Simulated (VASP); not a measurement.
# InNi2SbO6 with PBEsol + U: from relaxation to properties

Wanted: the relaxed cell of InNi2SbO6 and its properties. The steps: full relaxation (PBEsol + U), second relaxation, density, ELF and potential (PBEsol + U), bands along the symmetry lines (PBEsol + U), density of states (PBEsol + U), vibrations at Γ (PBEsol + U), volume scan with PBEsol + U, fit for PBEsol + U, optical spectrum (PBEsol + U) and total energy, forces and stress (PBEsol + U), changed input. The start is a computed cell from the Materials Project.

Calculated with VASP 6.6.1; PBEsol, DFT+U (Ni d 5 eV), spin-polarised from an antiferromagnetic start; plane waves and PAW (In_d, Ni, Sb, O).

Experimental background.

For Ni2InSbO6, trigonal corundum-related Ni3TeO6 type (solid state reaction powder, 1.7 K), “Spin and Dipole Ordering in Ni2InSbO6 and Ni2ScSbO6 with corundum-related structure” (2013, arxiv:1304.0474) gives, by neutron powder diffraction: moment of Ni (ordered Ni moment, helical model, equal on both Ni sites) 1.89 ± 0.05 μB [refined within an incommensurate spiral model; moment direction in the basal plane not …].

This is a report of a sequence of runs, with most program output left out.

### 1. Set-up

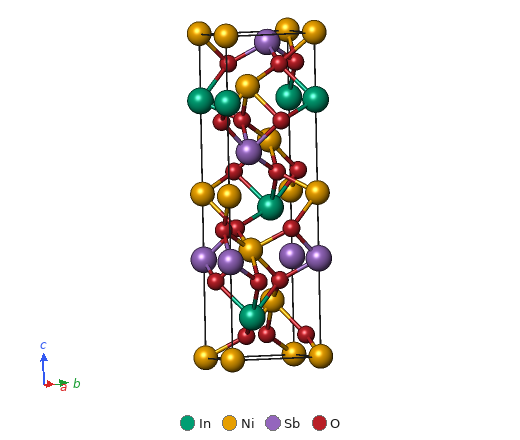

The cell as given, slightly off an axis (indium teal, nickel orange, antimony purple, oxygen red). This picture shows the conventional cell, with its axes. Bonds to atoms that aren't drawn are left out. Some periodic images of atoms are drawn too.

Coordinates:

```cif
data_structure
_symmetry_space_group_name_H-M 'P 1'
_symmetry_Int_Tables_number 1
_cell_length_a 5.6432
_cell_length_b 5.6432
_cell_length_c 5.6432
_cell_angle_alpha 55.858
_cell_angle_beta 55.858
_cell_angle_gamma 55.858
_cell_volume 114.87
loop_
_atom_site_label
_atom_site_type_symbol
_atom_site_fract_x
_atom_site_fract_y
_atom_site_fract_z
_atom_site_occupancy
In1 In 0.20568 0.20568 0.20568 1
Ni2 Ni 0.99837 0.99837 0.99837 1
Ni3 Ni 0.49317 0.49317 0.49317 1
Sb4 Sb 0.69595 0.69595 0.69595 1
O5 O 0.78646 0.08386 0.41287 1
O6 O 0.08386 0.41287 0.78646 1
O7 O 0.41287 0.78646 0.08386 1
O8 O 0.30214 0.88285 0.61504 1
O9 O 0.88285 0.61504 0.30214 1
O10 O 0.61504 0.30214 0.88285 1
```

### 2. Full relaxation (PBEsol + U)

The start need not lie at this functional's minimum. ISIF = 3 frees volume, shape and positions, and EDIFFG sets the threshold on forces and stress at which the search stops. PBEsol restores the gradient expansion of exchange and is tuned for the cells of solids. A Hubbard U penalises fractional filling of the localised shell, which semilocal functionals favour.

INCAR reads:

```
SYSTEM = InNi2SbO6
PREC = Accurate
ENCUT = 520
EDIFF = 1E-06
NELM = 100
ISMEAR = 0
SIGMA = 0.05
LREAL = .FALSE.
ALGO = Normal
GGA = PS
NBANDS = 52
ISPIN = 2
MAGMOM = 0 1 -1 0 0 0 0 0 0 0
LDAU = .TRUE.
LDAUTYPE = 2
LDAUL = -1 2 -1 -1
LDAUU = 0 5 0 0
LDAUJ = 0 0 0 0
LDAUPRINT = 1
LASPH = .TRUE.
LMAXMIX = 4
LORBIT = 11
LWAVE = .FALSE.
LCHARG = .FALSE.
KPAR = 8
IBRION = 2
NSW = 60
ISIF = 3
EDIFFG = -0.01
```

POSCAR reads:

```
InNi2SbO6
1.0
    2.6431540372      1.5260256949      4.7466677741
   -2.6431540372      1.5260256949      4.7466677741
    0.0000000000     -3.0520513898      4.7466677741
In Ni Sb O
1 2 1 6
Direct
    0.2056830000      0.2056830000      0.2056830000
    0.9983680000      0.9983680000      0.9983680000
    0.4931743300      0.4931743300      0.4931743300
    0.6959510000      0.6959510000      0.6959510000
    0.7864580000      0.0838620000      0.4128670000
    0.0838620000      0.4128670000      0.7864580000
    0.4128670000      0.7864580000      0.0838620000
    0.3021400000      0.8828500000      0.6150450000
    0.8828500000      0.6150450000      0.3021400000
    0.6150450000      0.3021400000      0.8828500000
```

KPOINTS reads:

```
Automatic mesh
0
Gamma
6 6 6
0 0 0
```

The projector-augmented-wave data sets are In_d, Ni, Sb and O (PBE family, release 64).

The run is started by

```
$ mpirun -np 8 vasp_std
```

Elapsed: 5.8 min, on 8 MPI ranks of Intel Xeon 6975P-C (Granite Rapids), shared host; peak memory 4.8 GiB; 47 min of CPU time.

The magnetic state follows from one typed start and may not be the lowest. The gap is read on the k-mesh alone, so it is an upper bound where the band edges lie off the mesh. The PAW data sets were made with PBE, which is usual practice but a small mismatch for other functionals. The run keeps the 3 symmetry operations of its start, so it cannot find a distortion of lower symmetry.

The steps of the relaxation:

| step | energy less that of the first step (eV) | largest force (eV/Å) | pressure (GPa) | volume (Å³) |
| --- | --- | --- | --- | --- |
| 1 | 0.0000 | 0.1808 | -7.85 | 114.87 |
| 2 | -0.0455 | 0.5746 | 7.88 | 105.77 |
| 3 | -0.1356 | 0.3384 | 0.20 | 109.71 |
| 4 | -0.1556 | 0.1721 | 0.11 | 109.31 |
| 5 | -0.1571 | 0.1921 | 0.13 | 109.17 |
| 6 | -0.1638 | 0.1029 | -0.11 | 109.18 |
| 7 | -0.1644 | 0.1717 | -0.17 | 109.18 |
| 8 | -0.1658 | 0.1051 | 0.10 | 109.00 |
| 9 | -0.1659 | 0.0523 | 0.03 | 109.04 |
| 10 | -0.1662 | 0.0137 | 0.01 | 109.05 |
| 11 | -0.1662 | 0.0119 | 0.00 | 109.05 |
| 12 | -0.1662 | 0.0066 | -0.01 | 109.06 |

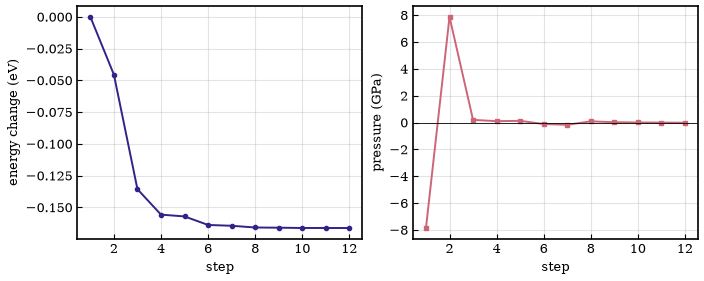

Energy and pressure along the relaxation.

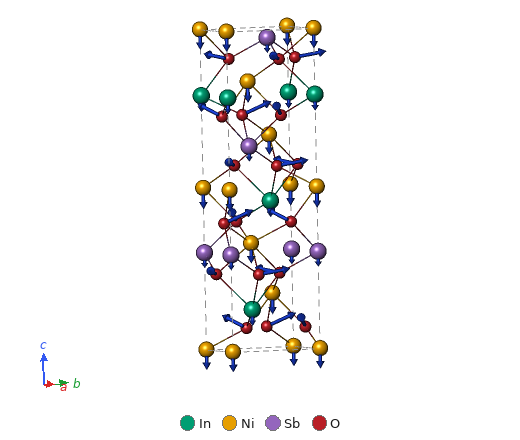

Displacements in the relaxation, exaggerated, measured against the changing cell; the longest in the cell stands for 0.04 Å. Bonds to atoms that aren't drawn are left out. Some periodic images of atoms are drawn too.

```csv
"conventional cell, symmetrised",before,after,change
a (Å),5.286,5.198,-1.7 %
b (Å),5.286,5.198,-1.7 %
c (Å),14.240,13.981,-1.8 %
volume (Å³/atom),11.49,10.91,-5.1 %
```

The atoms that moved most (Å, as changes of fractional coordinates times the final cell):

```
atom      dx      dy      dz  length
 O10   0.031   0.013  -0.014   0.036
  O9  -0.027   0.020  -0.014   0.036
  O8  -0.004  -0.033  -0.014   0.036
  O6   0.032   0.015  -0.006   0.036
  O5  -0.029   0.020  -0.006   0.036
  O7  -0.003  -0.035  -0.006   0.036
 Ni3   0.000   0.000   0.018   0.018
 Ni2   0.000   0.000   0.017   0.017
```

The relaxed structure:

```xyz
10
Lattice="2.5991 1.5006 4.6603 -2.5991 1.5006 4.6603 0.0000 -3.0012 4.6603" Properties=species:S:1:pos:R:3 pbc="T T T"
In    0.0000    0.0000    2.8871
Ni    0.0000    0.0000   13.9751
Ni    0.0000    0.0000    6.9134
Sb    0.0000    0.0000    9.7401
O     1.7973    0.0872    5.9744
O    -0.8231   -1.6001    5.9744
O    -0.9742    1.5129    5.9744
O    -1.5137   -0.1009    8.3750
O     0.6695    1.3613    8.3750
O     0.8442   -1.2605    8.3750
```

Numbers from this step:

| Property | Result |
| --- | --- |
| electrons | 74 |
| bands | 52 |
| irreducible k-points | 40 |
| symmetry operations | 3 |
| free energy (TOTEN) | -60.4561 eV |
| Fermi energy | 6.191 eV |
| pressure | -0.01140 GPa |
| metallic | no |
| valence top at k | -0.3333, 0.1667, 0 |
| conduction bottom at k | 0, 0, 0 |
| least direct gap at k | 0, 0, 0 |
| SCF cycles over all ionic steps | 111 |
| gap on the k-mesh | 1.578 eV |
| least direct gap on the k-mesh | 1.676 eV |

Spin moment in the PAW sphere by atom:

```
atom  spin moment in the PAW sphere (μB)
 In1                                0.00
 Ni2                                1.70
 Ni3                               -1.71
 Sb4                                0.00
  O5                                0.01
  O6                                0.01
  O7                                0.01
  O8                                0.00
  O9                                0.00
 O10                                0.00
```

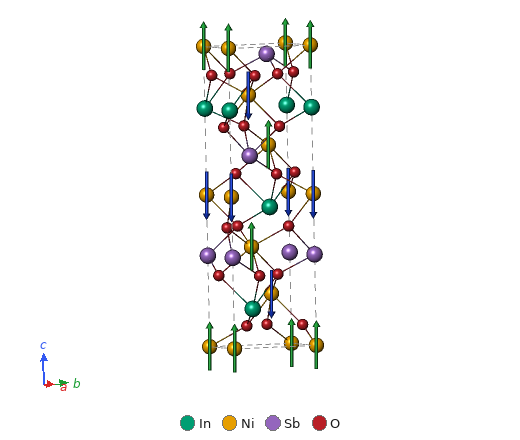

Spin moment in the PAW sphere as arrows, the longest 1.71 μB. Up and down stand for the sign. Arrows give size and sign along the axis of quantisation, drawn up and down the page. The two directions have two colours. Bonds to atoms that aren't drawn are left out. Some periodic images of atoms are drawn too.

It ends with a largest force of 0.007 eV/Å and a pressure of -0.01 GPa.

### 3. Second relaxation

The basis stayed that of the start cell while the cell moved. A rerun from the cell reached resets it; the error of the finite cutoff stays.

INCAR is that of step 2.

POSCAR reads:

```
InNi2SbO6
1.0
    2.5991060350      1.5006419776      4.6602525691
   -2.5991470921      1.5005708647      4.6602525691
    0.0000410571     -3.0012128423      4.6602525691
In Ni Sb O
1 2 1 6
Direct
    0.2065022235      0.2065022235      0.2065022235
    0.9995977795      0.9995977795      0.9995977795
    0.4944975019      0.4944975019      0.4944975019
    0.6966819362      0.6966819362      0.6966819362
    0.7827743529      0.0912585939      0.4079672835
    0.0912585939      0.4079672835      0.7827743529
    0.4079672835      0.7827743529      0.0912585939
    0.2966428013      0.8790321600      0.6214436973
    0.8790321600      0.6214436973      0.2966428013
    0.6214436973      0.2966428013      0.8790321600
```

KPOINTS is that of step 2.

The run is started by

```
$ mpirun -np 8 vasp_std
```

Wall time 63 s (8 MPI ranks); peak memory 4.5 GiB.

Little changed from the start: no atom moved by 0.005 Å and no cell edge by 0.1 %.

This step gave:

* free energy (TOTEN): -60.4481 eV
* Fermi energy: 6.196 eV
* pressure: -0.01006 GPa
* SCF cycles over all ionic steps: 22

It ends with a largest force of 0.007 eV/Å and a pressure of -0.01 GPa. The volume moved by under 0.01 %: the run met its threshold at the first step.

### 4. Density, ELF and potential (PBEsol + U)

The relaxed cell gets a fresh self-consistent run, on a basis set for its own volume, to fix the density and to check the remaining stress.

INCAR, as its differences from that of step 3:

```diff
@@ -23,7 +23,5 @@
 LWAVE = .FALSE.
-LCHARG = .FALSE.
-KPAR = 8
-IBRION = 2
-NSW = 60
-ISIF = 3
-EDIFFG = -0.01
+LCHARG = .TRUE.
+ISIF = 2
+LELF = .TRUE.
+LVHAR = .TRUE.
```

POSCAR is that of step 3.

KPOINTS is that of step 3.

The run is started by

```
$ mpirun -np 8 vasp_std
```

Run time: 61 s. Hardware: 8 MPI ranks; peak memory 1.8 GiB.

With spin, VASP writes an ELF for each channel.

Numbers from this step:

```yaml
scf_cycles: 22
bands: 56
fermi_energy: 6.129 eV
pressure: -0.009893 GPa
```

Valence electrons inside each PAW sphere by angular momentum. Sphere charges, by row:

```
atom  s (e)  p (e)  d (e)  tot (e)
 In1  0.641  0.655  10.07    11.37
 Ni2  0.364  0.477   8.27    9.112
 Ni3  0.351  0.449  8.245    9.045
 Sb4  0.955  1.049  0.271    2.275
  O5  1.561  3.445      0    5.006
  O6  1.561  3.445      0    5.006
  O7  1.561  3.445      0    5.006
  O8   1.56  3.461      0    5.021
  O9   1.56  3.461      0    5.021
 O10   1.56  3.461      0    5.021
```

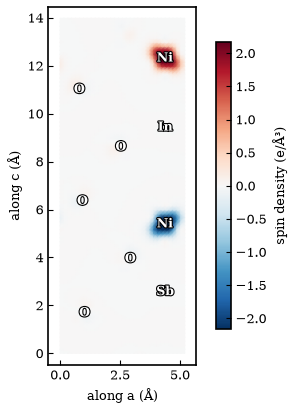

Spin density in the ac plane of the conventional cell at fractional y = 0.000, with atoms of In and Ni and Sb and O within 0.2 Å of it. The map starts off the cell's origin, so that atoms lie inside it.

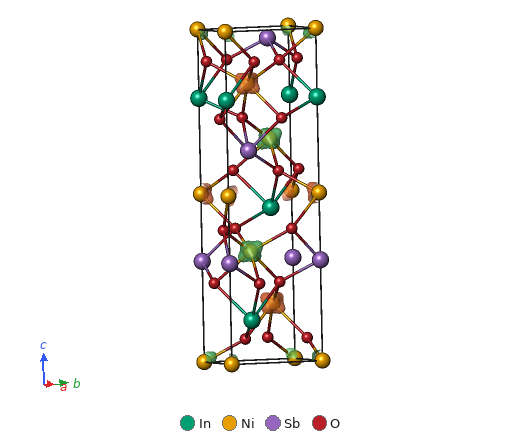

Surfaces of spin density = ±1.1 e/Å³, which hold about 50 % of the integral of its size. The two colours are the two signs. Bonds to atoms that aren't drawn are left out.

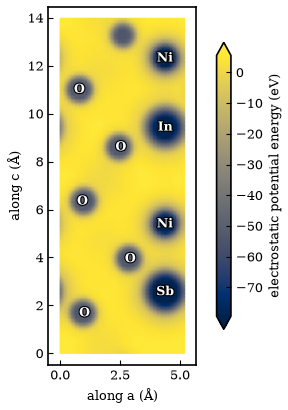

Electrostatic potential energy in the ac plane of the conventional cell at fractional y = 0.000, with atoms of In and Ni and Sb and O within 0.2 Å of it. With pseudopotentials it is smooth inside the atoms' cores, unlike the true potential. The map starts off the cell's origin, so that atoms lie inside it.

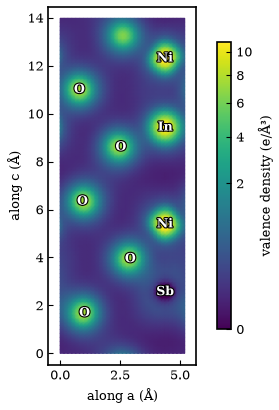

Valence density in the ac plane of the conventional cell at fractional y = 0.000, with atoms of In and Ni and Sb and O within 0.2 Å of it. It is the smooth field of the valence electrons, not physical close to the nuclei. The map starts off the cell's origin, so that atoms lie inside it. The colour scale is stretched toward low values.

In this run the pressure is -0.01 GPa, small enough to go on.

### 5. Bands along the symmetry lines (PBEsol + U)

Levels along the symmetry lines show where the bands peak and cross; KPOINTS_OPT computes them in the converged potential.

INCAR, as its differences from that of step 4:

```diff
@@ -10,5 +10,5 @@
 GGA = PS
-NBANDS = 52
+NBANDS = 67
 ISPIN = 2
-MAGMOM = 0 1 -1 0 0 0 0 0 0 0
+MAGMOM = 0.003 1.701 -1.707 -0.003 0.005 0.005 0.005 -0.004 -0.004 -0.004
 LDAU = .TRUE.
@@ -23,5 +23,3 @@
 LWAVE = .FALSE.
-LCHARG = .TRUE.
-ISIF = 2
-LELF = .TRUE.
-LVHAR = .TRUE.
+LCHARG = .FALSE.
+KPAR = 8
```

POSCAR is that of step 4.

KPOINTS is that of step 4.

KPOINTS_OPT reads:

```
Line mode
12
Line-mode
Reciprocal
  0.00000000   0.00000000   0.00000000 GAMMA
  0.50000000   0.00000000   0.00000000 L

  0.50000000   0.00000000   0.00000000 L
  0.50000000   0.23578980  -0.23578980 B1

  0.76421020   0.50000000   0.23578980 B
  0.50000000   0.50000000   0.50000000 Z

  0.50000000   0.50000000   0.50000000 Z
  0.00000000   0.00000000   0.00000000 GAMMA

  0.00000000   0.00000000   0.00000000 GAMMA
  0.36789490   0.00000000  -0.36789490 X

  0.63210510   0.36789490   0.00000000 Q
  0.50000000   0.50000000   0.00000000 F

  0.50000000   0.50000000   0.00000000 F
  0.63210510   0.63210510   0.23578980 P1

  0.63210510   0.63210510   0.23578980 P1
  0.50000000   0.50000000   0.50000000 Z

  0.50000000   0.00000000   0.00000000 L
  0.76421020   0.36789490   0.36789490 P
```

The run is started by

```
$ mpirun -np 8 vasp_std
```

Elapsed: 2.5 min, on 8 MPI ranks; peak memory 7 GiB; 20 min of CPU time.

Spin-orbit coupling is off here; with elements this heavy it splits and shifts levels by tenths of an eV or more.

Numbers from this step:

| Item | Value |
| --- | --- |
| bands | 67 |
| Fermi energy | 6.128 eV |
| pressure | -0.01093 GPa |
| least gap on mesh and path | 1.578 eV |
| least direct gap on mesh and path | 1.676 eV |

Spin up. The electronic bands at the labelled points (eV, zero at the valence-band top; v1 is the highest filled band, c1 the lowest empty one):

| point | v4 | v3 | v2 | v1 | c1 | c2 | c3 | c4 |
| --- | --- | --- | --- | --- | --- | --- | --- | --- |
| Γ | -0.81 | -0.75 | -0.10 | -0.10 | 1.58 | 3.91 | 3.91 | 5.15 |
| L | -1.03 | -0.96 | -0.30 | 0.00 | 3.38 | 3.76 | 4.15 | 4.87 |
| B1 | -0.91 | -0.81 | -0.31 | -0.08 | 3.57 | 3.77 | 4.28 | 5.29 |
| jump to B | -0.91 | -0.81 | -0.31 | -0.08 | 3.57 | 3.77 | 4.28 | 5.29 |
| Z | -0.90 | -0.90 | -0.03 | -0.03 | 3.74 | 3.75 | 3.75 | 4.71 |
| Γ | -0.81 | -0.75 | -0.10 | -0.10 | 1.58 | 3.91 | 3.91 | 5.15 |
| X | -0.89 | -0.80 | -0.27 | -0.09 | 3.55 | 3.78 | 4.23 | 5.20 |
| jump to Q | -0.89 | -0.80 | -0.27 | -0.09 | 3.55 | 3.78 | 4.23 | 5.20 |
| F | -1.07 | -0.70 | -0.41 | -0.11 | 3.46 | 3.85 | 4.26 | 5.62 |
| P1 | -1.03 | -0.74 | -0.40 | -0.09 | 3.52 | 3.76 | 4.32 | 5.39 |
| Z | -0.90 | -0.90 | -0.03 | -0.03 | 3.74 | 3.75 | 3.75 | 4.71 |
| jump to L | -1.03 | -0.96 | -0.30 | 0.00 | 3.38 | 3.76 | 4.15 | 4.87 |
| P | -1.03 | -0.74 | -0.40 | -0.09 | 3.52 | 3.76 | 4.32 | 5.39 |

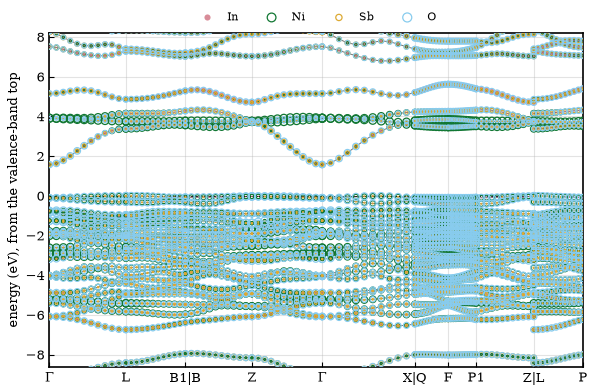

Electronic bands along the path; dots are coloured as in the legend, and their area grows with the weight.

Spin down. Electronic bands along the path, in eV, zero at the valence-band top; v1 is the highest filled band, c1 the lowest empty one:

| point | v4 | v3 | v2 | v1 | c1 | c2 | c3 | c4 |
| --- | --- | --- | --- | --- | --- | --- | --- | --- |
| Γ | -0.87 | -0.87 | -0.21 | -0.21 | 1.58 | 4.17 | 4.17 | 5.15 |
| L | -1.17 | -0.94 | -0.45 | -0.04 | 3.51 | 4.02 | 4.19 | 4.82 |
| B1 | -0.90 | -0.61 | -0.50 | -0.20 | 3.79 | 4.02 | 4.27 | 5.27 |
| jump to B | -0.90 | -0.61 | -0.50 | -0.20 | 3.79 | 4.02 | 4.27 | 5.27 |
| Z | -0.88 | -0.88 | -0.26 | -0.26 | 3.74 | 4.07 | 4.07 | 4.72 |
| Γ | -0.87 | -0.87 | -0.21 | -0.21 | 1.58 | 4.17 | 4.17 | 5.15 |
| X | -0.83 | -0.73 | -0.48 | -0.15 | 3.74 | 4.05 | 4.22 | 5.16 |
| jump to Q | -0.83 | -0.73 | -0.48 | -0.15 | 3.74 | 4.05 | 4.22 | 5.16 |
| F | -0.87 | -0.69 | -0.45 | -0.33 | 3.84 | 4.00 | 4.15 | 5.65 |
| P1 | -0.97 | -0.64 | -0.51 | -0.27 | 3.84 | 3.97 | 4.25 | 5.42 |
| Z | -0.88 | -0.88 | -0.26 | -0.26 | 3.74 | 4.07 | 4.07 | 4.72 |
| jump to L | -1.17 | -0.94 | -0.45 | -0.04 | 3.51 | 4.02 | 4.19 | 4.82 |
| P | -0.97 | -0.64 | -0.51 | -0.27 | 3.84 | 3.97 | 4.25 | 5.42 |

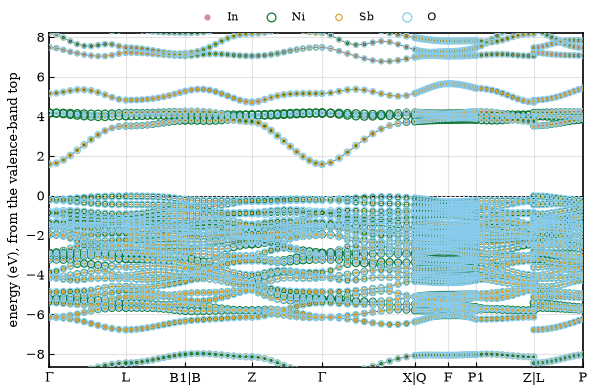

Electronic bands along the path; dots are coloured as in the legend, and their area grows with the weight.

The path finds the gap of the mesh within 0.02 eV, so the mesh comes close to both band edges.

### 6. Density of states (PBEsol + U)

Here the states are counted by energy and projected on the atoms. The mesh is finer than in the run before.

INCAR, as its differences from that of step 5:

```diff
@@ -5,3 +5,3 @@
 NELM = 100
-ISMEAR = 0
+ISMEAR = -5
 SIGMA = 0.05
@@ -25 +25,2 @@
 KPAR = 8
+NEDOS = 2001
```

POSCAR is that of step 5.

KPOINTS reads:

```
Automatic mesh
0
Gamma
9 9 9
0 0 0
```

The run is started by

```
$ mpirun -np 8 vasp_std
```

Run time: 3.6 min. Hardware: 8 MPI ranks; peak memory 10 GiB.

Numbers from this step:

```
irreducible k-points : 125
Fermi energy         : 5.897 eV
pressure             : -0.01025 GPa
valence top at k     : -0.4444, 0, -0.1111
gap on the k-mesh    : 1.568 eV
```

The density of states has structure finer than the step of the table below, so its rows give means over 2 eV, whole bins alone (the curve runs from -12.0 to 8.47 eV). Peaks (eV: height): total up -2.1: 7.27, -1.9: 8.22, -1.7: 7.92, -0.1: 8.91; total down -5.5: 7.51, -1.7: 7.17, -1.4: 9.14, 4.0: 7.38; O p up -1.4: 3.44, -1.0: 3.72, -0.8: 3.46, -0.1: 4.83; O p down -1.4: 4.74, -1.2: 3.57, -1.0: 3.16, -0.8: 2.91; Ni d up -2.1: 2.90, -1.9: 3.16, -1.7: 3.28, 3.8: 4.73.

States under -12.0 eV and over 8.5 eV are left out. Table of density of states by energy, zero at the valence-band top; means over each step; 7 of 20 lines; values in states/eV/cell:

```
energy (eV)  total up  total down  O p up  O p down  Ni d up  Ni d down  Ni p up
        -10   0.00239     0.00289  6.5e-4    7.8e-4   6.6e-5     8.3e-5   3.8e-6
         -8     0.498       0.497   0.128     0.127   0.0156     0.0208  0.00236
         -6      2.10        2.13   0.681     0.685    0.660      0.681   0.0252
         -4      3.28        3.33    1.16      1.12     1.04       1.14   0.0614
         -2      5.32        5.26    2.19      2.27     1.91       1.76   0.0915
          0      1.80        1.79   0.974     0.929    0.467      0.507   0.0174
          2    0.0911      0.0774  0.0278    0.0247  0.00791    0.00303   6.8e-4
          4      1.45        1.48   0.301     0.309    0.797      0.790  0.00837
          6     0.603       0.602   0.166     0.165   0.0190     0.0222  0.00643
```

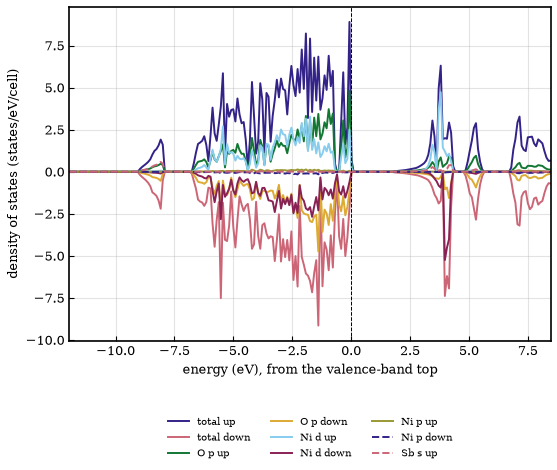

Density of states against energy. Down spins are drawn negative.

The gap on this mesh is 1.57 eV. In the top eV of the valence band the largest shares in the PAW spheres are O p 53 % and Ni d 27 %; in the lowest eV of the conduction band, O p 30 %, O s 15 % and Sb s 14 %. The rest lies in smaller channels or between the spheres.

[end of part 1 of 2]

[Lines on the potential files, build, host, timing and source positions are cut from VASP's logs without a mark.]

[Logs are printed without paths, hosts, clocks, repeated set-up lines and the standing remarks that a program may print on its own settings, such as how far it seeks lower states.]

[Hosts, paths, dates, database ids (printed as entryN), source tags and the programs' standing remarks are cut or masked in the printed files.]

[A measured line is paired with the nearest computed mode of its activity, which favours agreement.]

[In band tables of VASP the shares of atoms and orbitals are scaled to a sum of 1 inside the atoms' spheres.]
